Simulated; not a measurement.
**BC+ (singlet): the correlation ladder at distance B1–C2 = 2.417 Å, cc-pVDZ**

Aim: climb from Hartree-Fock through coupled cluster and multireference methods for BC+ (singlet) at one geometry and basis, and see what each rung misses.

Method: cc-pVDZ, core rule «outside noble gas», up to 2 orbitals frozen; program: unnamed code, Gaussian basis.

The runs, in order: UHF; CCSD(T) on RHF; CCSD(T) on UHF; BCCD(T) on RHF; CISD; CCSDT(Q) on RHF; CCSDT(Q) on UHF; CCSDTQ on RHF; CASSCF and MRCISD+Q, 2 electrons in 2 orbitals; CASSCF and NEVPT2, 2 electrons in 2 orbitals; CASSCF and MRCISD+Q, 6 electrons in 8 orbitals; CASSCF and NEVPT2, 6 electrons in 8 orbitals; Full CI.

18 further runs of the same task are left out: 1 for a known fault of the program, 1 for a mislabelled method, 14 that didn't finish, 2 set aside as unsound or not needed.

## (1) The system

The geometry derives from a PBE0/def2-TZVP stationary point (not a proven minimum). One bond is set to the value named and the two fragments are kept rigid.

2 atoms, charge 1, spin multiplicity 1.

Atoms are counted from 1 here; the program's logs count them from 0.

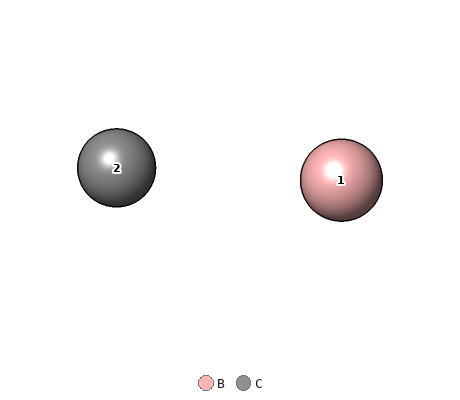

The structure; boron pink, carbon grey; atoms are numbered from 1 in the order of the file.

As a file:

| atom | x (Å) | y (Å) | z (Å) |
| --- | --- | --- | --- |
| B1 | 0.0000 | 0.0000 | 0.0000 |
| C2 | 0.0000 | 0.0000 | 2.4170 |

In the tables R marks a restricted determinant and U an unrestricted one; 'pair' is the active space of 2 electrons in 2 orbitals; 'valence' is the active space of 6 electrons in 8 orbitals; energies count from the table's Hartree-Fock row.

## (2) UHF

in.yaml

```yaml
crystal:
  periodic: [false, false, false]
  atoms:
    - {symbol: B, position_ang: [0.000000, 0.000000, 0.000000]}
    - {symbol: C, position_ang: [0.000000, 0.000000, 2.417000]}
basis:
  gaussian: {orbitals: cc-pVDZ}
total_charge: 1
magnetization: {spin_polarized: true, initial_magnetization: 0}
hamiltonian: {xc: hf}
output: {orbitals: {seedname: orbitals}}
```

On the command line:

```sh
$ dft run in.yaml --threads 1 --pin off --events-out ev --progress --plain --max-ram 2393MiB
```

Log:

```text
Functional definition: HF
  name "HF"
  cite "Fock, Z. Phys. 61, 126 (1930) doi:10.1007/BF01340294"
  parent pbe
  exchange = exact_x
  correlation = 0
266 factors; integrals over basis functions are off by at most 1.1e-3 eV
mean field evaluation 1: about -1683.6118 eV, gradient 3.6e0 eV
mean field evaluation 2: about -1683.6117 eV, gradient 3.6e0 eV
mean field evaluation 4: about -1683.7724 eV, gradient 2.6e-1 eV
mean field evaluation 8: about -1683.7732 eV, gradient 2.7e-5 eV
mean field evaluation 16: about -1684.8307 eV, gradient 1.6e0 eV
mean field evaluation 32: about -1685.1310 eV, gradient 2.7e-5 eV
mean field evaluation 64: about -1683.4058 eV, gradient 6.9e-3 eV
mean field evaluation 96: about -1684.3626 eV, gradient 4.2e0 eV
mean field evaluation 128: about -1684.7417 eV, gradient 1.3e0 eV
mean field evaluation 160: about -1682.3686 eV, gradient 1.4e0 eV
mean field evaluation 192: about -1685.1169 eV, gradient 4.1e-1 eV
mean field evaluation 224: about -1684.1420 eV, gradient 4.0e-1 eV
mean field evaluation 256: about -1678.4152 eV, gradient 1.1e1 eV
mean field -1685.13096147 eV, -61.9274206114 hartree, gradient 5.5e-6 eV, S^2 1.131876; 15 other end points of the search recorded, 0 dependent functions left out
reference -1685.13096147 eV, -61.9274206114 hartree; 5, 5 occupied and 23, 23 virtual orbitals, 266 factors
Total energy: -1685.13096147 eV, -61.9274206114 hartree
```

Run time: 0.42 s. Hardware: 1 thread of Arm Neoverse V2, shared host.

From the report: ⟨S²⟩ of the determinant 1.132 (pure singlet: 0.00). The determinant is far from a pure spin state, so its energy mixes those of several spin states (harmless only where they are near-degenerate, as at dissociation).

The unrestricted solution breaks the spin symmetry, so the restricted determinant is unstable here.

## (3) CCSD(T) on RHF

in.yaml

```yaml
crystal:
  periodic: [false, false, false]
  atoms:
    - {symbol: B, position_ang: [0.000000, 0.000000, 0.000000]}
    - {symbol: C, position_ang: [0.000000, 0.000000, 2.417000]}
basis:
  gaussian: {orbitals: cc-pVDZ}
total_charge: 1
magnetization: {spin_polarized: false}
correlation: {method: ccsd_t, electrons: outside_noble_gas}
output: {forces: true}
```

The command is unchanged.

Log, shortened:

```text
Functional definition: HF
  name "HF"
  cite "Fock, Z. Phys. 61, 126 (1930) doi:10.1007/BF01340294"
  parent pbe
[...]
266 factors; integrals over basis functions are off by at most 1.1e-3 eV
[...]
mean field -1683.77319039 eV, -61.8775234443 hartree, gradient 1.6e-6 eV, S^2 0.000000; 8 other end points of the search recorded, 0 dependent functions left out; unrestricted orbitals would lower it
[...]
determinant -1683.77319039 eV, -61.8775234443 hartree, with singles and doubles -1688.29809186 eV, -62.0438105064 hartree
determinant -1682.47578324 eV, -61.8298446110 hartree, with singles and doubles -1687.09364766 eV, -61.9995479984 hartree
unrestricted determinant -1685.13096147 eV, -61.9274206113 hartree, S^2 1.1319
2 core orbitals not correlated: weight in the atoms' cores, before any rotation towards them, 1.000 or more for the frozen orbitals, at most 0.000 for the correlated occupied ones
reference -1683.77319039 eV, -61.8775234443 hartree; 3, 3 occupied and 23, 23 virtual orbitals, 266 factors
second order -2.98846988 eV of doubles, -0.00000000 eV of singles
cycle   1  -4.52515526 eV  change   -2.5e-4 eV  update   5.0e-3
[...]
cycle  14  -4.53243848 eV  change    8.4e-8 eV  update   2.0e-7
perturbative correction -0.12213745 eV, -0.0044884686 hartree
[...]
Total energy: -1688.42776632 eV, -62.0485759549 hartree
Atom 0 at     0.000000     0.000000     0.000000 Å, force    -0.000000    -0.000000     0.631085 eV/Å
Atom 1 at     0.000000     0.000000     2.417000 Å, force     0.000000     0.000000    -0.631085 eV/Å
Dipole moment:    -0.000000     0.000000    -0.253268 e Å
```

Run time: 0.72 s. Hardware: 1 thread of Arm Neoverse V2, shared host.

From the report: correlation -4.6546 eV; T1 0.024; largest double amplitude 0.14.

## (4) CCSD(T) on UHF

Changes to in.yaml since step 3:

```diff
@@ -8,3 +8,3 @@
 total_charge: 1
-magnetization: {spin_polarized: false}
+magnetization: {spin_polarized: true, initial_magnetization: 0}
 correlation: {method: ccsd_t, electrons: outside_noble_gas}
```

The command is unchanged.

Log, shortened:

```text
Functional definition: HF
  name "HF"
  cite "Fock, Z. Phys. 61, 126 (1930) doi:10.1007/BF01340294"
  parent pbe
[...]
266 factors; integrals over basis functions are off by at most 1.1e-3 eV
[...]
mean field -1685.13096147 eV, -61.9274206114 hartree, gradient 1.5e-6 eV, S^2 1.131876; 31 other end points of the search recorded, 0 dependent functions left out
determinant -1685.13096147 eV, -61.9274206114 hartree, with singles and doubles -1688.79797622 eV, -62.0621809177 hartree
determinant -1684.14740422 eV, -61.8912755491 hartree, with singles and doubles -1688.06089742 eV, -62.0350937712 hartree
determinant -1683.79618539 eV, -61.8783684951 hartree, with singles and doubles -1688.28946730 eV, -62.0434935598 hartree
determinant -1683.77323830 eV, -61.8775252051 hartree, with singles and doubles -1688.29800556 eV, -62.0438073348 hartree
[...]
2 core orbitals not correlated: weight in the atoms' cores, before any rotation towards them, 1.000 or more for the frozen orbitals, at most 0.000 for the correlated occupied ones
reference -1685.13096147 eV, -61.9274206114 hartree; 3, 3 occupied and 23, 23 virtual orbitals, 266 factors
second order -2.24943456 eV of doubles, -0.00000000 eV of singles
cycle   1  -3.70537269 eV  change   -1.2e-8 eV  update   2.6e-6
[...]
cycle   9  -3.70537125 eV  change    4.4e-7 eV  update   1.2e-7
perturbative correction -0.14775325 eV, -0.0054298316 hartree
WARN: the results are in doubt because among natural orbitals full CI differs from the method by +0.873 eV
[...]
Total energy: -1688.98408597 eV, -62.0690203250 hartree
Atom 0 at     0.000000     0.000000     0.000000 Å, force    -0.000000     0.000000     0.768633 eV/Å
Atom 1 at     0.000000     0.000000     2.417000 Å, force    -0.000000     0.000000    -0.768633 eV/Å
Dipole moment:    -0.000000     0.000000    -0.601792 e Å
In doubt: among natural orbitals full CI differs from the method by +0.873 eV
```

It took 2.6 s on 1 thread of Arm Neoverse V2, shared host.

From the report: ⟨S²⟩ of the determinant 1.132 (pure singlet: 0.00); correlation -3.8531 eV; T1 0.041; largest double amplitude 0.16. The determinant is far from a pure spin state, so its energy mixes those of several spin states (harmless only where they are near-degenerate, as at dissociation). The program marks this result as in doubt; its last lines say why.

## (5) BCCD(T) on RHF

in.yaml

```yaml
crystal:
  periodic: [false, false, false]
  atoms:
    - {symbol: B, position_ang: [0.000000, 0.000000, 0.000000]}
    - {symbol: C, position_ang: [0.000000, 0.000000, 2.417000]}
basis:
  gaussian: {orbitals: cc-pVDZ}
total_charge: 1
magnetization: {spin_polarized: false}
correlation: {method: bccd_t, electrons: outside_noble_gas}
```

Launched as before.

Log, shortened:

```text
Functional definition: HF
  name "HF"
  cite "Fock, Z. Phys. 61, 126 (1930) doi:10.1007/BF01340294"
  parent pbe
[...]
266 factors; integrals over basis functions are off by at most 1.1e-3 eV
[...]
mean field -1683.77319039 eV, -61.8775234443 hartree, gradient 1.6e-6 eV, S^2 0.000000; 8 other end points of the search recorded, 0 dependent functions left out; unrestricted orbitals would lower it
[...]
determinant -1683.77319039 eV, -61.8775234443 hartree, with singles and doubles -1688.29809186 eV, -62.0438105064 hartree
determinant -1682.47578324 eV, -61.8298446110 hartree, with singles and doubles -1687.09364766 eV, -61.9995479984 hartree
unrestricted determinant -1685.13096147 eV, -61.9274206113 hartree, S^2 1.1319
2 core orbitals not correlated: weight in the atoms' cores, before any rotation towards them, 1.000 or more for the frozen orbitals, at most 0.000 for the correlated occupied ones
reference -1683.77319039 eV, -61.8775234443 hartree; 3, 3 occupied and 23, 23 virtual orbitals, 266 factors
second order -2.98846988 eV of doubles, -0.00000000 eV of singles
cycle   1  -4.52632332 eV  change   -1.4e-3 eV  update   1.1e-2
[...]
cycle  13  -4.52846481 eV  change   -3.6e-6 eV  update   3.8e-6
perturbative correction -0.12568830 eV, -0.0046189599 hartree
Total energy: -1688.42734350 eV, -62.0485604165 hartree
```

It took 0.66 s on 1 thread of Arm Neoverse V2, shared host.

From the report: correlation -4.6542 eV; largest double amplitude 0.14.

## (6) CISD

Changes to in.yaml since step 5:

```diff
@@ -8,3 +8,2 @@
 total_charge: 1
-magnetization: {spin_polarized: false}
-correlation: {method: bccd_t, electrons: outside_noble_gas}
+correlation: {active_space: {ras: {orbitals: [3, 0, 23], electrons: 6, max_holes: 2, max_particles: 2}, fixed_orbitals: true}}
```

Launched as before.

Log:

```text
Functional definition: HF
  name "HF"
  cite "Fock, Z. Phys. 61, 126 (1930) doi:10.1007/BF01340294"
  parent pbe
  exchange = exact_x
  correlation = 0
266 factors; integrals over basis functions are off by at most 1.1e-3 eV
mean field evaluation 1: about -1683.6118 eV, gradient 5.0e0 eV
mean field evaluation 2: about -1683.6117 eV, gradient 5.0e0 eV
mean field evaluation 4: about -1683.7724 eV, gradient 3.7e-1 eV
mean field evaluation 8: about -1683.7732 eV, gradient 3.2e-5 eV
mean field evaluation 16: about -1682.4757 eV, gradient 7.7e-2 eV
mean field evaluation 32: about -1683.5756 eV, gradient 5.1e0 eV
mean field evaluation 64: about -1682.4758 eV, gradient 3.3e-4 eV
mean field -1683.77319039 eV, -61.8775234443 hartree, gradient 1.6e-6 eV, S^2 0.000000; 8 other end points of the search recorded, 0 dependent functions left out
reference -1683.77319039 eV, -61.8775234443 hartree; 5, 5 occupied and 23, 23 virtual orbitals, 266 factors
state -1687.92470521 eV, -62.0300888002 hartree
Total energy: -1687.92470521 eV, -62.0300888002 hartree
```

Wall time 0.45 s (1 thread of Arm Neoverse V2, shared host).

From the report: 1,870 determinants.

## (7) CCSDT(Q) on RHF

Changes to in.yaml since step 6:

```diff
@@ -8,2 +8,3 @@
 total_charge: 1
-correlation: {active_space: {ras: {orbitals: [3, 0, 23], electrons: 6, max_holes: 2, max_particles: 2}, fixed_orbitals: true}}
+magnetization: {spin_polarized: false}
+correlation: {method: ccsdt_q, electrons: outside_noble_gas}
```

Same command.

Log, shortened:

```text
Functional definition: HF
  name "HF"
  cite "Fock, Z. Phys. 61, 126 (1930) doi:10.1007/BF01340294"
  parent pbe
[...]
488 factors; integrals over basis functions are off by at most 1.2e-7 eV
[...]
mean field -1683.77319017 eV, -61.8775234365 hartree, gradient 1.6e-6 eV, S^2 0.000000; 8 other end points of the search recorded, 0 dependent functions left out; unrestricted orbitals would lower it
[...]
determinant -1683.77319017 eV, -61.8775234365 hartree, with singles and doubles -1688.29810770 eV, -62.0438110885 hartree
determinant -1682.47578569 eV, -61.8298447012 hartree, with singles and doubles -1687.09366800 eV, -61.9995487460 hartree
unrestricted determinant -1685.13096960 eV, -61.9274209101 hartree, S^2 1.1319
2 core orbitals not correlated: weight in the atoms' cores, before any rotation towards them, 1.000 or more for the frozen orbitals, at most 0.000 for the correlated occupied ones
reference -1683.77319017 eV, -61.8775234365 hartree; 3, 3 occupied and 23, 23 virtual orbitals, 488 factors
second order -2.98849458 eV of doubles, -0.00000000 eV of singles
cycle   1  -3.83678750 eV  change   -8.5e-1 eV  update   1.1e-1
[...]
cycle  29  -4.68975490 eV  change    9.4e-8 eV  update   4.0e-7
perturbative correction -0.01686108 eV, -0.0006196331 hartree
Total energy: -1688.47980615 eV, -62.0504883835 hartree
```

Wall time 1.1 s (1 thread of Arm Neoverse V2, shared host).

From the report: correlation -4.7066 eV; T1 0.026; largest double amplitude 0.15.

## (8) CCSDT(Q) on UHF

Changes to in.yaml since step 7:

```diff
@@ -8,3 +8,3 @@
 total_charge: 1
-magnetization: {spin_polarized: false}
+magnetization: {spin_polarized: true, initial_magnetization: 0}
 correlation: {method: ccsdt_q, electrons: outside_noble_gas}
```

Same command.

Log, shortened:

```text
Functional definition: HF
  name "HF"
  cite "Fock, Z. Phys. 61, 126 (1930) doi:10.1007/BF01340294"
  parent pbe
[...]
488 factors; integrals over basis functions are off by at most 1.2e-7 eV
[...]
mean field -1685.13096960 eV, -61.9274209101 hartree, gradient 9.8e-7 eV, S^2 1.131877; 31 other end points of the search recorded, 0 dependent functions left out
determinant -1685.13096960 eV, -61.9274209101 hartree, with singles and doubles -1688.79799383 eV, -62.0621815648 hartree
determinant -1684.14741239 eV, -61.8912758491 hartree, with singles and doubles -1688.06091785 eV, -62.0350945223 hartree
determinant -1683.79618587 eV, -61.8783685127 hartree, with singles and doubles -1688.28947895 eV, -62.0434939879 hartree
determinant -1683.77323825 eV, -61.8775252030 hartree, with singles and doubles -1688.29802167 eV, -62.0438079267 hartree
determinant -1683.77319017 eV, -61.8775234365 hartree, with singles and doubles -1688.29828063 eV, -62.0438174434 hartree
[...]
determinant -1683.77323825 eV, -61.8775252030 hartree, with singles and doubles -1688.30509153 eV, -62.0440677396 hartree
determinant -1683.77319017 eV, -61.8775234365 hartree, with singles and doubles -1688.30564652 eV, -62.0440881349 hartree
2 core orbitals not correlated: weight in the atoms' cores, before any rotation towards them, 1.000 or more for the frozen orbitals, at most 0.000 for the correlated occupied ones
reference -1685.13096960 eV, -61.9274209101 hartree; 3, 3 occupied and 23, 23 virtual orbitals, 488 factors
second order -2.24944343 eV of doubles, -0.00000000 eV of singles
cycle   1  -2.96133749 eV  change   -7.1e-1 eV  update   9.3e-2
[...]
cycle  30  -4.14105727 eV  change    4.8e-7 eV  update   3.7e-7
perturbative correction -0.06918144 eV, -0.0025423709 hartree
WARN: in the space of 8 natural orbitals, full CI finds another state of this spin 0.096 eV below this run's state, or below the method's energy where it doesn't find this run's state
WARN: the results are in doubt because among natural orbitals full CI differs from the method by +1.113 eV
Total energy: -1689.34120831 eV, -62.0821443286 hartree
In doubt: among natural orbitals full CI differs from the method by +1.113 eV
```

It took 5.5 s on 1 thread of Arm Neoverse V2, shared host.

From the report: ⟨S²⟩ of the determinant 1.132 (pure singlet: 0.00); correlation -4.2102 eV; T1 0.049; largest double amplitude 0.62. The determinant is far from a pure spin state, so its energy mixes those of several spin states (harmless only where they are near-degenerate, as at dissociation). The program marks this result as in doubt; its last lines say why.

## (9) CCSDTQ on RHF

Changes to in.yaml since step 8:

```diff
@@ -8,3 +8,3 @@
 total_charge: 1
-magnetization: {spin_polarized: true, initial_magnetization: 0}
-correlation: {method: ccsdt_q, electrons: outside_noble_gas}
+magnetization: {spin_polarized: false}
+correlation: {method: ccsdtq, electrons: outside_noble_gas}
```

Same command.

Log, shortened:

```text
Functional definition: HF
  name "HF"
  cite "Fock, Z. Phys. 61, 126 (1930) doi:10.1007/BF01340294"
  parent pbe
[...]
488 factors; integrals over basis functions are off by at most 1.2e-7 eV
[...]
mean field -1683.77319017 eV, -61.8775234365 hartree, gradient 1.6e-6 eV, S^2 0.000000; 8 other end points of the search recorded, 0 dependent functions left out; unrestricted orbitals would lower it
[...]
determinant -1683.77319017 eV, -61.8775234365 hartree, with singles and doubles -1688.29810770 eV, -62.0438110885 hartree
determinant -1682.47578569 eV, -61.8298447012 hartree, with singles and doubles -1687.09366800 eV, -61.9995487460 hartree
unrestricted determinant -1685.13096960 eV, -61.9274209101 hartree, S^2 1.1319
2 core orbitals not correlated: weight in the atoms' cores, before any rotation towards them, 1.000 or more for the frozen orbitals, at most 0.000 for the correlated occupied ones
reference -1683.77319017 eV, -61.8775234365 hartree; 3, 3 occupied and 23, 23 virtual orbitals, 488 factors
second order -2.98849458 eV of doubles, -0.00000000 eV of singles
cycle   1  -3.83678750 eV  change   -8.5e-1 eV  update   1.1e-1
[...]
cycle  35  -4.71665272 eV  change   -1.5e-7 eV  update   6.7e-7
Total energy: -1688.48984289 eV, -62.0508572267 hartree
```

It took 13 s on 1 thread of Arm Neoverse V2, shared host.

From the report: correlation -4.7167 eV; T1 0.026; largest double amplitude 0.16.

## (10) CASSCF and MRCISD+Q, 2 electrons in 2 orbitals

Changes to in.yaml since step 9:

```diff
@@ -8,3 +8,2 @@
 total_charge: 1
-magnetization: {spin_polarized: false}
-correlation: {method: ccsdtq, electrons: outside_noble_gas}
+correlation: {method: fic_mrcisd_q, electrons: outside_noble_gas, active_space: {window: {electrons: 2, orbitals: 2}}}
```

Same command.

Log, shortened:

```text
Functional definition: HF
  name "HF"
  cite "Fock, Z. Phys. 61, 126 (1930) doi:10.1007/BF01340294"
  parent pbe
[...]
266 factors; integrals over basis functions are off by at most 1.1e-3 eV
[...]
mean field -1683.77319039 eV, -61.8775234443 hartree, gradient 1.6e-6 eV, S^2 0.000000; 8 other end points of the search recorded, 0 dependent functions left out; unrestricted orbitals would lower it
reference -1683.77319039 eV, -61.8775234443 hartree; 5, 5 occupied and 23, 23 virtual orbitals, 266 factors
state -1684.43821453 eV, -61.9019626309 hartree
contracted CI cycle   1: correlation 0.00000000 eV, 0.0000000000 hartree, residual 1.22e1 eV
contracted CI cycle   2: correlation -3.35229882 eV, -0.1231947093 hartree, residual 3.16e0 eV
contracted CI cycle   3: correlation -3.60104712 eV, -0.1323360408 hartree, residual 1.18e0 eV
contracted CI cycle   4: correlation -3.63237005 eV, -0.1334871371 hartree, residual 4.81e-1 eV
[...]
contracted CI cycle  13: correlation -3.66977676 eV, -0.1348618083 hartree, residual 7.45e-3 eV
contracted CI cycle  14: correlation -3.66977798 eV, -0.1348618534 hartree, residual 2.92e-3 eV
contracted CI cycle  15: correlation -3.66977819 eV, -0.1348618610 hartree, residual 1.29e-3 eV
contracted CI cycle  16: correlation -3.66977824 eV, -0.1348618628 hartree, residual 7.40e-4 eV
contracted CI cycle  17: correlation -3.66977826 eV, -0.1348618636 hartree, residual 4.69e-4 eV
state -1684.38064247 eV, -61.8998468967 hartree; corrected -1688.58372004 eV, -62.0543071483 hartree
state -1684.38064247 eV, -61.8998468967 hartree; corrected -1688.58372004 eV, -62.0543071483 hartree
the orbitals are reached from a further start. From the first start the search ends at -1684.43818025 eV, -61.9019613710 hartree
WARN: the results are in doubt because another end's mean lies 0.058 eV lower, and its corrected mean 0.030 eV higher
Total energy: -1688.58372004 eV, -62.0543071483 hartree
In doubt: another end's mean lies 0.058 eV lower, and its corrected mean 0.030 eV higher
```

Wall time 0.51 s (1 thread of Arm Neoverse V2, shared host).

From the report: 2 determinants; active occupations 1.94, 0.06. Mind the lines of doubt at the end of the log.

## (11) CASSCF and NEVPT2, 2 electrons in 2 orbitals

Changes to in.yaml since step 10:

```diff
@@ -8,2 +8,2 @@
 total_charge: 1
-correlation: {method: fic_mrcisd_q, electrons: outside_noble_gas, active_space: {window: {electrons: 2, orbitals: 2}}}
+correlation: {method: sc_nevpt2, electrons: outside_noble_gas, active_space: {window: {electrons: 2, orbitals: 2}}}
```

Same command.

Log, shortened:

```text
Functional definition: HF
  name "HF"
  cite "Fock, Z. Phys. 61, 126 (1930) doi:10.1007/BF01340294"
  parent pbe
[...]
266 factors; integrals over basis functions are off by at most 1.1e-3 eV
[...]
mean field -1683.77319039 eV, -61.8775234443 hartree, gradient 1.6e-6 eV, S^2 0.000000; 8 other end points of the search recorded, 0 dependent functions left out; unrestricted orbitals would lower it
reference -1683.77319039 eV, -61.8775234443 hartree; 5, 5 occupied and 23, 23 virtual orbitals, 266 factors
state -1684.43821453 eV, -61.9019626309 hartree
state -1684.43821453 eV, -61.9019626309 hartree; corrected -1686.97915204 eV, -61.9953403619 hartree
state -1684.38064247 eV, -61.8998468967 hartree
state -1684.38064247 eV, -61.8998468967 hartree; corrected -1686.85489052 eV, -61.9907738353 hartree
state -1684.43821453 eV, -61.9019626309 hartree; corrected -1686.97915204 eV, -61.9953403619 hartree
Total energy: -1686.97915204 eV, -61.9953403619 hartree
```

Run time: 0.3 s. Hardware: 1 thread of Arm Neoverse V2, shared host.

From the report: 4 determinants; active occupations 1.92, 0.08.

(Continued in part 2 of 2.)
